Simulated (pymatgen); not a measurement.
# X-ray and neutron powder patterns of MgAu₃

MgAu₃ (space group Pm3̄m, No. 221); a = 4.107 Å (computed by DFT). The two patterns below are simulations from the same structure, for X-rays of 0.7293 Å and neutrons of 1.494 Å (without magnetic scattering). The axis Q = 4π sin θ/λ doesn’t depend on the wavelength, so lines of the same planes stand at the same place.

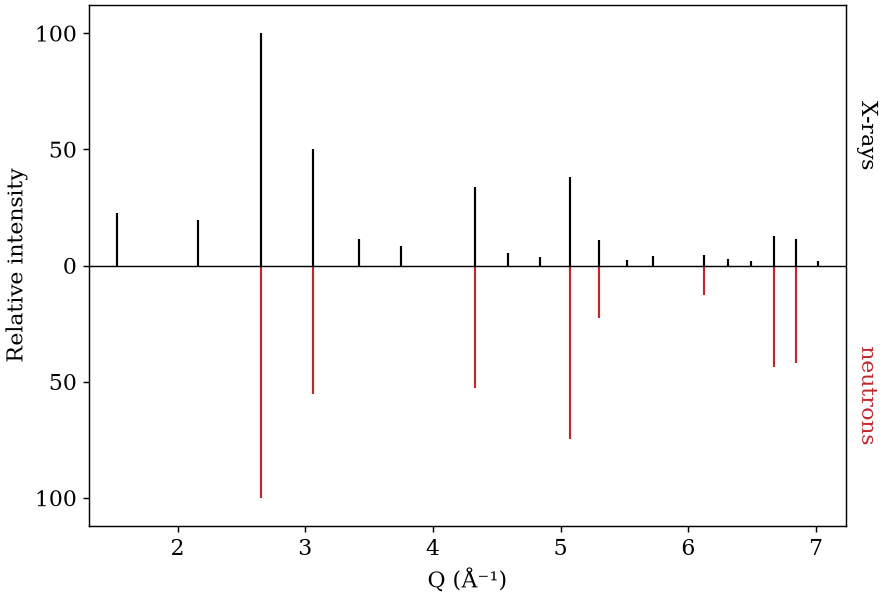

(111), at d = 2.371 Å, is the strongest line with both in the range shown. (311) goes from 38 % with X-rays to 75 % with neutrons. X-rays scatter from electrons, so Au with 79 of them outweighs Mg with 12, and the atoms' scattering falls off towards high Q. Neutrons scatter from nuclei, without such a fall-off, and with scattering lengths that have nothing to do with the number of electrons: 7.6 fm for Au and 5.4 fm for Mg. The X-ray pattern was computed with B factors of 0.8 to 1.4 Å², the neutron pattern with B factors of 0.9 to 2.0 Å². Both patterns are scaled to their strongest line in the range shown; lines under about 2 % are missing. The structure is taken as given: this run doesn't tell whether it is the form that the compound takes at room conditions.

Wall times of the underlying runs (pymatgen, MgAu3), all on 1 thread of Arm Neoverse V2, shared host:

| run | wall time |
| --- | --- |
| X-ray powder pattern | 1.6 s |
| neutron powder pattern | 1.3 s |
